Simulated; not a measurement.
**HgF2: density, localisation and related maps**

```yaml
crystal:
  lattice:
    - [0.00000, -2.76938, -2.76938]
    - [-2.76938, 0.00000, -2.76938]
    - [2.76938, 2.76938, -5.53876]
  atoms:
    - { symbol: Hg, position: [0.00000, 0.00000, 0.00000] }
    - { symbol: Hg, position: [0.50000, 0.50000, 0.50000] }
    - { symbol: F, position: [0.12500, 0.12500, 0.62500] }
    - { symbol: F, position: [0.62500, 0.62500, 0.12500] }
    - { symbol: F, position: [0.37500, 0.37500, 0.87500] }
    - { symbol: F, position: [0.87500, 0.87500, 0.37500] }
```

Space group Fm-3m.

Theory: DFT PBEsol, scalar-relativistic, plane waves, PAW.

Core electrons are frozen (PAW), and the valence fields are smoothed inside the atomic spheres.

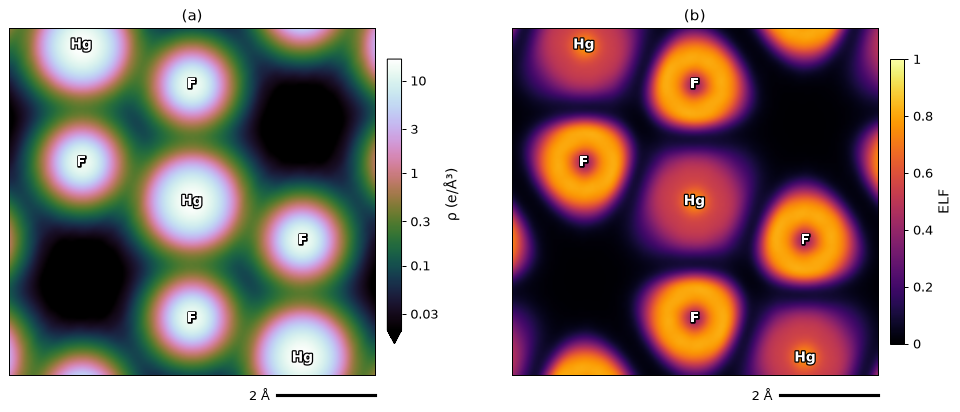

Figure 1. (a) valence charge density (pseudo); (b) electron localisation function on the (11̄0) plane of the calculation cell.

> What do the fields say about this system?

- The section cuts through Hg and F sites.
- Hg–F (2.40 Å): ρ at the midpoint is about 0.36 e/Å³, with its minimum of 0.32 e/Å³ about 1.3 Å from Hg; the ELF is about 0.10 at the midpoint (no localised pair shows between them).
- Between the atoms the lowest density in this plane is 0.006 e/Å³.
- The features right at Hg lie inside the PAW spheres, where the map follows smoothed inner orbitals and isn't to be read closely.

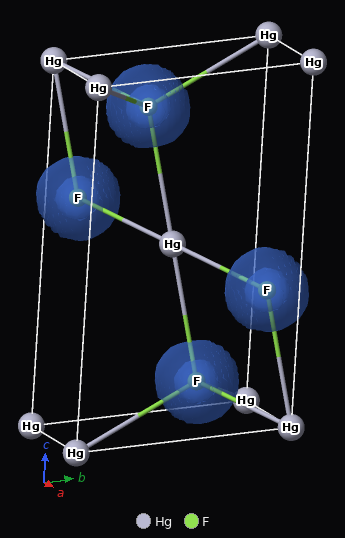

Figure 2. Isosurface of the electron localisation function at 0.75 (blue), seen slightly off an axis. Core shells and regions of very low density are left out. Sticks mark near contacts.

> What do the ELF domains correspond to?

The surface consists of four regions wrapped around F (the valence shell of each), counted in one cell of 6 atoms. Regions shared between cells count once.

> Metal or insulator at this level of theory?

It is gapped, with a Kohn–Sham gap of 0.80 eV on the k-point mesh (the band edges may lie off the mesh, which would make the gap smaller).

Cost: the PBEsol single point behind this (6 atoms in its input) took 32 s of wall time on one thread of Arm Neoverse V2, with a peak memory of 0.62 GiB. Launch command: `dft run input.yaml --threads 1 --pin off --max-ram 2560MiB --backend cpu --events-out ev --progress --plain --runs-dir out`. The host was shared with other jobs. The program was a development build.
